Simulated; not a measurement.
# AlN (F-43m): Al_N, q = 0

One charge state (0) of a antisite in AlN (F-43m), run in a cell of 54 host atoms with 1 N taken out and 1 Al put in.

Main program and level: unnamed code; plane-wave PAW DFT, r2SCAN; relaxation and single points of a defect supercell.

### 1. Set-up

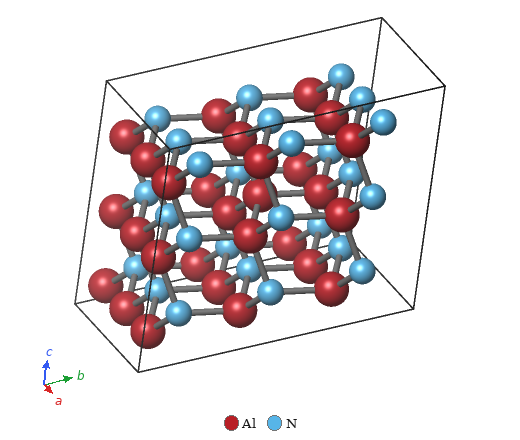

The starting structure, seen slightly off an axis (aluminium red, nitrogen blue).

The cell holds 54 atoms: 28 Al and 26 N. Cell: a = 9.270 Å, b = 9.270 Å, c = 9.270 Å, α = 60.0°, β = 60.0°, γ = 60.0°. It derives from AlN (space group F-43m). Nearest the centre at fractional (0.417, 0.417, 0.417): Al28 at 0.00 Å, Al27 at 1.89 Å, Al45 at 1.89 Å, Al33 at 1.89 Å, Al29 at 1.89 Å, N40 at 3.09 Å, N44 at 3.09 Å, N34 at 3.09 Å.

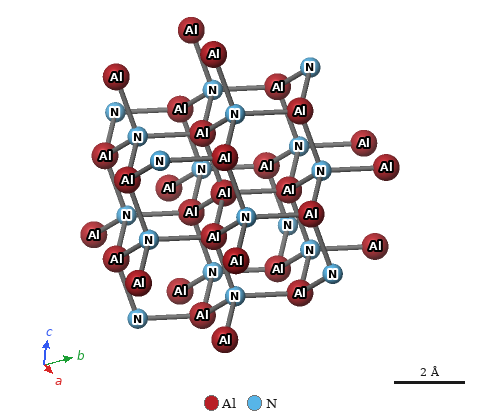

The atoms within 5 Å of the centre.

Structure file:

```xyz
54
Lattice="0.0000 6.5546 6.5546 6.5546 0.0000 6.5546 6.5546 6.5546 0.0000" Properties=species:S:1:pos:R:3 pbc="T T T"
Al    0.0000    0.0000    0.0000
N     1.0924    1.0924    1.0924
Al    2.1849    2.1849    0.0000
N     3.2773    3.2773    1.0924
Al    4.3698    4.3698    0.0000
N     5.4622    5.4622    1.0924
Al    2.1849    0.0000    2.1849
N     3.2773    1.0924    3.2773
Al    4.3698    2.1849    2.1849
N     5.4622    3.2773    3.2773
Al    6.5546    4.3698    2.1849
N     7.6471    5.4622    3.2773
Al    4.3698    0.0000    4.3698
N     5.4622    1.0924    5.4622
Al    6.5546    2.1849    4.3698
N     7.6471    3.2773    5.4622
Al    8.7395    4.3698    4.3698
N     9.8320    5.4622    5.4622
Al    0.0000    2.1849    2.1849
N     1.0924    3.2773    3.2773
Al    2.1849    4.3698    2.1849
N     3.2773    5.4622    3.2773
Al    4.3698    6.5546    2.1849
N     5.4622    7.6471    3.2773
Al    2.1849    2.1849    4.3698
N     3.2773    3.2773    5.4622
Al    4.3698    4.3698    4.3698
Al    5.4622    5.4622    5.4622
Al    6.5546    6.5546    4.3698
N     7.6471    7.6471    5.4622
Al    4.3698    2.1849    6.5546
N     5.4622    3.2773    7.6471
Al    6.5546    4.3698    6.5546
N     7.6471    5.4622    7.6471
Al    8.7395    6.5546    6.5546
N     9.8320    7.6471    7.6471
Al    0.0000    4.3698    4.3698
N     1.0924    5.4622    5.4622
Al    2.1849    6.5546    4.3698
N     3.2773    7.6471    5.4622
Al    4.3698    8.7395    4.3698
N     5.4622    9.8320    5.4622
Al    2.1849    4.3698    6.5546
N     3.2773    5.4622    7.6471
Al    4.3698    6.5546    6.5546
N     5.4622    7.6471    7.6471
Al    6.5546    8.7395    6.5546
N     7.6471    9.8320    7.6471
Al    4.3698    4.3698    8.7395
N     5.4622    5.4622    9.8320
Al    6.5546    6.5546    8.7395
N     7.6471    7.6471    9.8320
Al    8.7395    8.7395    8.7395
N     9.8320    9.8320    9.8320
```

The host's dielectric constants go in as inputs: 4.64 for the electrons alone, 8.52 with the ions, computed on the host (DFPT, PBEsol, on the r2SCAN cell), and a cell off the functional's own equilibrium shifts the ionic part.

The cell's shortest repeat is 9.3 Å.

### 2. Geometry, r2SCAN

Random displacements of about 0.05 Å break the site symmetry at the start, so that the relaxation can reach a distorted minimum if there is one. Forces are taken at one point at (¼, ¼, ¼).

A first try with fixed occupations did not converge (80 cycles in all, 45 s). This run has a Fermi–Dirac width of 0.01 eV.

q0.relax_smeared/input.yaml reads:

```yaml
crystal:
  lattice:
    - [0.0, 2.18487925, 2.18487925]
    - [2.18487925, 0.0, 2.18487925]
    - [2.18487925, 2.18487925, 0.0]
  atoms:
    - { symbol: Al, position: [0.0, 0.0, 0.0] }
    - { symbol: "N", position: [0.25, 0.25, 0.25] }
  supercell: [3, 3, 3]
  defects: [{ substitution: { at: 27, symbol: Al } }]
basis:
  ecutwfc: 500
  xc_grid: 2
hamiltonian:
  xc: r2scan
kpoints:
  mp_grid: { grid: [1, 1, 1], shift: [0.25, 0.25, 0.25] }
scf:
  occupations: { method: fermi_dirac, width: 0.01 }
  max_iter: 80
output:
  forces: true
  charged_corrections: { epsilon: 4.64, static_epsilon: 8.52 }
relax:
  f_tol: 0.02
  max_steps: 80
  random_displacement: { amplitude: 0.05, seed: 9923 }
checkpoint:
  write: "../q0.relax_smeared.run"
  compress: false
  write_wavefunctions: true
  write_every: 100000
```

On the command line:

```sh
dft run input.yaml --threads 4 --pin off --max-ram 7536MiB --backend cpu --events-out ev --progress --plain --runs-dir out
```

Numbers of over 12 decimals in the logs are rounded to 6 here.

The log of the run:

```text
[... repeated set-up lines and file paths are left out, and long positions are rounded to six places ...]
Engine: dft, aarch64-unknown-linux-gnu
Pseudopotentials: kind: paw
Pseudopotential: Al, paw, valence charge 3, recommended cutoff 500 eV (meta_gga), Al.paw
Pseudopotential: N, paw, valence charge 5, recommended cutoff 500 eV (meta_gga), N.paw
Functional definition: r2SCAN
  parameter k0 = 0.174
  parameter k1 = 0.065
  parameter a1 = 4.9479
  exchange = r2scan_x(k0 = k0, k1 = k1, a1 = a1)
  correlation = r2scan_c
Crystal: 54 atoms, lattice volume = 563.217 Å³
Basis set: ecut = 500 eV, 14331 PW (Γ), exchange–correlation on 144×144×144 points (8 copies of the dense FFT grid, shifted against one another)
Bands: 161, of which v1, the nominal top of the filled ones, is band 107 counted from 1 (106 counted from 0)
Symmetry: 1 space group operations
k-points: 1
Non-local potential: Al, projectors of the file, l = 0: 2, l = 1: 2, l = 2: 1
Non-local potential: N, projectors of the file, l = 0: 2, l = 1: 2, l = 2: 1
PAW form: soft (Blöchl's): semilocal exchange-correlation on the pseudo side does not see the compensation charge
PAW frozen core: Al, regenerated for the run's functional (the file was generated under x = pbe(κ = 0.804, μ = 0.219515), c = pbe(β = 0.066725))
PAW frozen core: N, regenerated for the run's functional (the file was generated under x = pbe(κ = 0.804, μ = 0.219515), c = pbe(β = 0.066725))
PAW one-centre angular grid: Al, 302 points (default); XC on 160 Gauss nodes
PAW one-centre angular grid: N, 302 points (default); XC on 160 Gauss nodes
Initial density: superposition of atomic densities (neutral atoms: chi_scale 0, normalization atom), corrected by the library's trained network
Initial wavefunctions: pseudopotential atomic-orbital guess
Functional: x = r2scan, c = r2scan; τ floored in thin density (d = 2e-4 eV/Å³)
SCF iter   1: F=—  HF=-25196.870553 eV  |F-HF|=—  |Δ(HF+E_count)|=         —  Δρ=1.28e-2  dr2=1.33e0  dr2_τ=4.46e0  ethr=1.77e-3  ⟨swp⟩=6.0  Hψ=744  notcnv=0  defer=27
preconditioner: auto → Resta (q_TF=auto, 2.322 Å⁻¹)  ε∞=3.7  [insulator: Δε(μ)=0.029 eV  Ē_g=13.857 eV  σ=0.010 eV  W_gap=0.62  n_scr=112 (ndim 8)  ℏωp=22.9 eV  f_vac=0.000  D(μ)=61.53/eV (n_scr^D=868)  ε∞_Penn≈3.7]
SCF iter   2: F=—  HF=-25198.850666 eV  |F-HF|=—  |Δ(HF+E_count)|=    1.98e0  Δρ=1.45e-2  dr2=1.70e0  dr2_τ=5.59e-2  ethr=6.21e-4  ⟨swp⟩=2.0  Hψ=295  notcnv=0  defer=47
SCF iter   3: F=—  HF=-25198.769334 eV  |F-HF|=—  |Δ(HF+E_count)|=   8.13e-2  Δρ=1.18e-2  dr2=1.15e0  dr2_τ=4.25e-2  ethr=6.21e-4  ⟨swp⟩=2.0  Hψ=123  notcnv=0  defer=47
SCF iter   4: F=—  HF=-25198.695267 eV  |F-HF|=—  |Δ(HF+E_count)|=   7.41e-2  Δρ=5.58e-3  dr2=2.41e-1  dr2_τ=5.74e-3  ethr=5.38e-4  ⟨swp⟩=2.0  Hψ=116  notcnv=0  defer=47
SCF iter   5: F=—  HF=-25198.716061 eV  |F-HF|=—  |Δ(HF+E_count)|=   2.08e-2  Δρ=9.33e-3  dr2=7.62e-1  dr2_τ=2.03e-2  ethr=1.12e-4  ⟨swp⟩=2.0  Hψ=122  notcnv=0  defer=47  recentre
SCF iter   6: F=—  HF=-25198.689801 eV  |F-HF|=—  |Δ(HF+E_count)|=   2.63e-2  Δρ=2.29e-3  dr2=4.48e-2  dr2_τ=8.88e-4  ethr=1.12e-4  ⟨swp⟩=1.0  Hψ=114  notcnv=0  defer=47
SCF iter   7: F=—  HF=-25198.689559 eV  |F-HF|=—  |Δ(HF+E_count)|=   2.42e-4  Δρ=1.83e-3  dr2=2.92e-2  dr2_τ=7.84e-4  ethr=2.09e-5  ⟨swp⟩=2.0  Hψ=119  notcnv=0  defer=47
SCF iter   8: F=—  HF=-25198.690074 eV  |F-HF|=—  |Δ(HF+E_count)|=   5.15e-4  Δρ=2.38e-3  dr2=4.99e-2  dr2_τ=5.41e-4  ethr=1.37e-5  ⟨swp⟩=1.0  Hψ=114  notcnv=0  defer=47
SCF iter   9: F=—  HF=-25198.688882 eV  |F-HF|=—  |Δ(HF+E_count)|=   1.19e-3  Δρ=9.24e-4  dr2=7.62e-3  dr2_τ=1.50e-4  ethr=1.37e-5  ⟨swp⟩=1.0  Hψ=114  notcnv=0  defer=47
SCF iter  10: F=—  HF=-25198.688517 eV  |F-HF|=—  |Δ(HF+E_count)|=   3.65e-4  Δρ=3.01e-4  dr2=7.71e-4  dr2_τ=1.48e-5  ethr=3.56e-6  ⟨swp⟩=1.0  Hψ=161  notcnv=0  defer=47
SCF iter  11: F=—  HF=-25198.688510 eV  |F-HF|=—  |Δ(HF+E_count)|=   6.91e-6  Δρ=1.74e-4  dr2=2.53e-4  dr2_τ=4.56e-6  ethr=3.60e-7  ⟨swp⟩=1.0  Hψ=114  notcnv=0  defer=47
SCF iter  12: F=—  HF=-25198.688509 eV  |F-HF|=—  |Δ(HF+E_count)|=   2.45e-7  Δρ=1.61e-4  dr2=2.25e-4  dr2_τ=4.64e-6  ethr=1.18e-7  ⟨swp⟩=1.0  Hψ=114  notcnv=0  defer=47
SCF iter  13: F=—  HF=-25198.688507 eV  |F-HF|=—  |Δ(HF+E_count)|=   2.62e-6  Δρ=8.77e-5  dr2=6.64e-5  dr2_τ=5.01e-7  ethr=1.05e-7  ⟨swp⟩=1.0  Hψ=114  notcnv=0  defer=47
SCF iter  14: F=—  HF=-25198.688506 eV  |F-HF|=—  |Δ(HF+E_count)|=   4.57e-7  Δρ=3.46e-5  dr2=1.03e-5  dr2_τ=3.58e-7  ethr=3.10e-8  ⟨swp⟩=1.0  Hψ=114  notcnv=0  defer=47
SCF iter  15: F=-25198.688504 eV  HF=-25198.688506 eV  |F-HF|=2.69e-6  |Δ(HF+E_count)|=   2.30e-9  Δρ=2.22e-5  dr2=4.19e-6  dr2_τ=5.12e-8  ethr=4.67e-9  ⟨swp⟩=3.0  Hψ=355  notcnv=0
SCF 1 converged in 15 iterations: F = -25198.688504 eV  dr2 = 4.19e-6
  greatest PAW one-centre occupation: 0.798 electrons in one spin orbital (limit 2), on the N atom at site 25 (counted from 0), in its partial waves of l = 0
relax step   1: F+E_penalty+E_count = -25198.68850366 eV  Δ(F+E_penalty+E_count) = +0.000e0 eV  max|allowed force component| = 7.685e0 eV/Å  Δτ_max = 0.0000 Å  (15 SCF iters, dr2 threshold 1.00e-5 eV, accepted)
[... the SCF cycles and remarks between the steps are left out from here to the last step ...]
relax step   2: F+E_penalty+E_count = -25205.38872293 eV  Δ(F+E_penalty+E_count) = -6.700e0 eV  max|allowed force component| = 2.969e0 eV/Å  Δτ_max = 0.1949 Å  (13 SCF iters, dr2 threshold 1.00e-4 eV, accepted)
relax step   3: F+E_penalty+E_count = -25207.33800262 eV  Δ(F+E_penalty+E_count) = -1.949e0 eV  max|allowed force component| = 3.432e-1 eV/Å  Δτ_max = 0.2000 Å  (11 SCF iters, dr2 threshold 1.00e-4 eV, accepted)
relax step   4: F+E_penalty+E_count = -25207.37036556 eV  Δ(F+E_penalty+E_count) = -3.236e-2 eV  max|allowed force component| = 2.076e-1 eV/Å  Δτ_max = 0.0235 Å  (9 SCF iters, dr2 threshold 7.36e-6 eV, accepted)
relax step   5: F+E_penalty+E_count = -25207.38389295 eV  Δ(F+E_penalty+E_count) = -1.353e-2 eV  max|allowed force component| = 7.376e-2 eV/Å  Δτ_max = 0.0155 Å  (12 SCF iters, dr2 threshold 2.69e-6 eV, accepted)
relax step   6: F+E_penalty+E_count = -25207.40558409 eV  Δ(F+E_penalty+E_count) = -2.169e-2 eV  max|allowed force component| = 3.357e-1 eV/Å  Δτ_max = 0.0856 Å  (13 SCF iters, dr2 threshold 6.87e-7 eV, accepted)
relax step   7: F+E_penalty+E_count = -25207.45367400 eV  Δ(F+E_penalty+E_count) = -4.809e-2 eV  max|allowed force component| = 4.552e-1 eV/Å  Δτ_max = 0.0274 Å  (10 SCF iters, dr2 threshold 1.42e-5 eV, accepted)
[...]
relax step  11: F+E_penalty+E_count = -25207.54085657 eV  Δ(F+E_penalty+E_count) = -1.127e-2 eV  max|allowed force component| = 3.744e-1 eV/Å  Δτ_max = 0.0950 Å  (5 SCF iters, dr2 threshold 2.04e-5 eV, accepted)
relax step  12: F+E_penalty+E_count = -25207.56646759 eV  Δ(F+E_penalty+E_count) = -2.561e-2 eV  max|allowed force component| = 4.251e-1 eV/Å  Δτ_max = 0.1500 Å  (7 SCF iters, dr2 threshold 4.40e-5 eV, accepted)
relax step  13: F+E_penalty+E_count = -25207.64686038 eV  Δ(F+E_penalty+E_count) = -8.039e-2 eV  max|allowed force component| = 2.269e-1 eV/Å  Δτ_max = 0.2000 Å  (6 SCF iters, dr2 threshold 1.00e-4 eV, accepted)
relax step  14: F+E_penalty+E_count = -25207.70912926 eV  Δ(F+E_penalty+E_count) = -6.227e-2 eV  max|allowed force component| = 3.625e-1 eV/Å  Δτ_max = 0.1954 Å  (6 SCF iters, dr2 threshold 1.47e-5 eV, accepted)
relax step  15: F+E_penalty+E_count = -25207.78824873 eV  Δ(F+E_penalty+E_count) = -7.912e-2 eV  max|allowed force component| = 4.264e-1 eV/Å  Δτ_max = 0.1951 Å  (5 SCF iters, dr2 threshold 3.75e-5 eV, accepted)
relax step  16: F+E_penalty+E_count = -25207.83796092 eV  Δ(F+E_penalty+E_count) = -4.971e-2 eV  max|allowed force component| = 1.887e-1 eV/Å  Δτ_max = 0.0575 Å  (5 SCF iters, dr2 threshold 1.00e-4 eV, accepted)
relax step  17: F+E_penalty+E_count = -25207.85716125 eV  Δ(F+E_penalty+E_count) = -1.920e-2 eV  max|allowed force component| = 2.638e-1 eV/Å  Δτ_max = 0.0606 Å  (6 SCF iters, dr2 threshold 6.97e-6 eV, accepted)
relax step  18: F+E_penalty+E_count = -25207.86225636 eV  Δ(F+E_penalty+E_count) = -5.095e-3 eV  max|allowed force component| = 2.130e-1 eV/Å  Δτ_max = 0.0363 Å  (5 SCF iters, dr2 threshold 1.36e-5 eV, accepted)
relax step  19: F+E_penalty+E_count = -25207.81880545 eV  Δ(F+E_penalty+E_count) = +4.345e-2 eV  max|allowed force component| = 4.473e-1 eV/Å  Δτ_max = 0.1370 Å  (5 SCF iters, dr2 threshold 2.96e-5 eV, rejected (line search))
relax step  20: F+E_penalty+E_count = -25207.87152512 eV  Δ(F+E_penalty+E_count) = -9.269e-3 eV  max|allowed force component| = 3.788e-2 eV/Å  Δτ_max = 0.0415 Å  (8 SCF iters, accepted)
relax step  21: F+E_penalty+E_count = -25207.87245061 eV  Δ(F+E_penalty+E_count) = -9.255e-4 eV  max|allowed force component| = 3.236e-2 eV/Å  Δτ_max = 0.0069 Å  (6 SCF iters, accepted)
relax step  22: F+E_penalty+E_count = -25207.87149589 eV  Δ(F+E_penalty+E_count) = +9.547e-4 eV  max|allowed force component| = 7.163e-2 eV/Å  Δτ_max = 0.0157 Å  (6 SCF iters, rejected (line search))
SCF iter   1: F=—  HF=-25207.873136 eV  |F-HF|=—  |Δ(HF+E_count)|=         —  Δρ=3.58e-4  dr2=9.41e-4  dr2_τ=1.36e-3  ethr=3.81e-6  ⟨swp⟩=5.0  Hψ=458  notcnv=0  defer=46
SCF iter   2: F=—  HF=-25207.872972 eV  |F-HF|=—  |Δ(HF+E_count)|=   1.64e-4  Δρ=1.85e-4  dr2=2.03e-4  dr2_τ=5.01e-6  ethr=4.40e-7  ⟨swp⟩=2.0  Hψ=188  notcnv=0  defer=46
SCF iter   3: F=—  HF=-25207.872975 eV  |F-HF|=—  |Δ(HF+E_count)|=   2.69e-6  Δρ=5.44e-5  dr2=1.54e-5  dr2_τ=2.49e-6  ethr=9.47e-8  ⟨swp⟩=2.0  Hψ=196  notcnv=0  defer=46
SCF iter   4: F=—  HF=-25207.872730 eV  |F-HF|=—  |Δ(HF+E_count)|=   2.45e-4  Δρ=1.68e-5  dr2=1.50e-6  dr2_τ=1.87e-7  ethr=7.20e-9  ⟨swp⟩=2.0  Hψ=210  notcnv=0  defer=46
SCF iter   5: F=—  HF=-25207.872730 eV  |F-HF|=—  |Δ(HF+E_count)|=   4.21e-7  Δρ=5.01e-6  dr2=1.31e-7  dr2_τ=1.47e-8  ethr=6.99e-10  ⟨swp⟩=2.0  Hψ=217  notcnv=0  defer=46
SCF iter   6: F=-25207.872730 eV  HF=-25207.872730 eV  |F-HF|=5.59e-9  |Δ(HF+E_count)|=   6.04e-8  Δρ=1.80e-6  dr2=1.83e-8  dr2_τ=2.47e-9  ethr=4.67e-11  ⟨swp⟩=4.0  Hψ=381  notcnv=0
SCF 23 converged in 6 iterations: F = -25207.872730 eV  dr2 = 1.83e-8
relax step  23: F+E_penalty+E_count = -25207.87273023 eV  Δ(F+E_penalty+E_count) = -2.796e-4 eV  max|allowed force component| = 1.116e-2 eV/Å  Δτ_max = 0.0065 Å  (6 SCF iters, accepted)
NSCF: frozen V_eff on 1 k-points
the band table was solved once a step of the walk had ended and its energy, with any forces and stress, was formed, with the checks that follow a solve (841 applications of the Hamiltonian). They found nothing against the state; [...]
iter 1 solved again at ethr=8.65e-12 eV; its pass at ethr=3.10e-3 eV (dr2=1.85e-8 eV) is discarded
SCF iter   1: F=—  HF=-25207.872730 eV  |F-HF|=—  |Δ(HF+E_count)|=         —  Δρ=1.80e-6  dr2=1.83e-8  dr2_τ=2.47e-9  ethr=8.65e-12  ⟨swp⟩=1.0  Hψ=450  notcnv=0
SCF iter   2: F=-25207.872730 eV  HF=-25207.872730 eV  |F-HF|=2.31e-9  |Δ(HF+E_count)|=  4.47e-10  Δρ=6.97e-7  dr2=2.62e-9  dr2_τ=4.55e-10  ethr=8.56e-12  ⟨swp⟩=3.0  Hψ=377  notcnv=0
SCF 24 converged in 2 iterations: F = -25207.872730 eV  dr2 = 2.62e-9
NSCF: frozen V_eff on 1 k-points
the band table was solved once a step of the walk had ended and its energy, with any forces and stress, was formed, with the checks that follow a solve (629 applications of the Hamiltonian). They found nothing against the state; [...]
SCF converged after 2 iterations
Free energy (F): -25207.872730 eV
Harris-Foulkes:  -25207.872730 eV  (|F-HF|=2.31e-9)
Internal energy: -25207.872730 eV  (E = F + TS)
E sigma→0 (E₀):  -25207.872730 eV
Fermi energy:    10.686633 eV
--- Per-component energies (eV) ---
  E_band       = 357.624172
  E_kinetic    = 4252.344036
  E_local      = -5953.285263  (includes V_loc(G=0)·N_el)
  E_nonlocal   = 1438.210056
  E_hartree    = 2121.670782
  E_xc         = -2650.091657
  E_vxc        = -3168.816832  (∫ρ·V_xc dr)
  E_paw        = -16615.129337  (= ΣΔE_a)
  E_vpaw       = -623.256369  (= ΣTr[D̂ρ^β])
  E_aug_tail   = 0.000449  (compensation charges beyond the density's cutoff)
  E_vtau       = 169.086654  (kinetic-family band-sum trace: ∫τ·v_τ [+ j·A + Jᵃ·Aᵃ] dr)
  E_ewald      = -7799.140092
  E_core_change = -2.451705  (= ΣΔE_core)
  E_smearing   = -0.000000  (= −TS)
  E_closure    = 0.000000  (closes the sum)
  Σ components = -25207.872730   (vs F -25207.872730, Δ=0.00e0)
--- Forces (eV/Å), atoms counted from 1 ---
  atom   1  Al     0.00194512    -0.00191531    -0.00081439
  atom   2  N      0.00130054     0.00006780     0.00323870
  [... 7 atoms left out ...]
  atom  10  N     -0.00382159     0.00024208     0.00463078
  [... 11 atoms left out ...]
  atom  22  N     -0.00399613    -0.00356676     0.00179134
  [... 4 atoms left out ...]
  atom  27  Al     0.01133378    -0.00254777    -0.00555904
  atom  28  Al    -0.00473455    -0.00566139     0.00499735
  atom  29  Al     0.00008331     0.00476954    -0.00455703
  atom  30  N      0.00155680     0.00008903     0.00379925
  [... 1 atom left out ...]
  atom  32  N      0.00049819     0.00314567    -0.00392064
  atom  33  Al     0.00228299     0.00127794    -0.00246071
  atom  34  N      0.00086579    -0.00528210     0.00248438
  [... 10 atoms left out ...]
  atom  45  Al     0.00722949     0.00307124    -0.00190195
  [... 9 atoms left out ...]
  max |Σ_I F_I| component: 1.99e-2 eV/Å
--- Band table (eV) ---
  k-point 0: bands = ["-8.8677", "-8.1457", "-7.7951", "-7.7594", [... 153 left out ...] "18.3975", "18.5133", "18.6010", "18.7266"]
--- Relaxed structure (23 steps of the walk, 19 accepted, 0 SCFs on fresh bases) ---
  F+E_penalty+E_count = -25207.87273023 eV   max|allowed force component| = 1.116e-2 eV/Å
  atoms:
    - { symbol: Al, position: [0.001941, 0.000361, -0.005838] }
    - { symbol: N, position: [0.082046, 0.088819, 0.076007] }
    [... 7 atoms left out ...]
    - { symbol: N, position: [0.071743, 0.419205, 0.409451] }
    [... 11 atoms left out ...]
    - { symbol: N, position: [0.420489, 0.071003, 0.411476] }
    [... 4 atoms left out ...]
    - { symbol: Al, position: [0.326903, 0.313944, 0.318421] }
    - { symbol: Al, position: [0.298664, 0.437314, 0.489443] }
    - { symbol: Al, position: [0.392558, 0.279466, 0.713634] }
    - { symbol: N, position: [0.430457, 0.418035, 0.766792] }
    [... 1 atom left out ...]
    - { symbol: N, position: [0.420784, 0.751786, 0.079246] }
    - { symbol: Al, position: [0.325846, 0.704694, 0.319684] }
    - { symbol: N, position: [0.420317, 0.762024, 0.411996] }
    [... 10 atoms left out ...]
    - { symbol: Al, position: [0.640453, 0.334469, 0.358612] }
    [... 9 atoms left out ...]
```

The job ended after 3.1 min (4 threads of Arm Neoverse V1, shared host; peak memory 1.1 GiB).

(Continued in part 2 of 2.)

[Logs are printed without paths, hosts, clocks, repeated set-up lines and the standing remarks that a program may print on its own settings, such as how far it seeks lower states.]

[Hosts, paths, dates, database ids (printed as entryN), source tags and the programs' standing remarks are cut or masked in the printed files.]

[A defect's name tells the site on which it was built; relaxed atoms can leave that site.]

[For some hosts the program warned that the k-mesh of the response run may be too coarse for force constants and the static dielectric constant; such warnings are not shown here.]
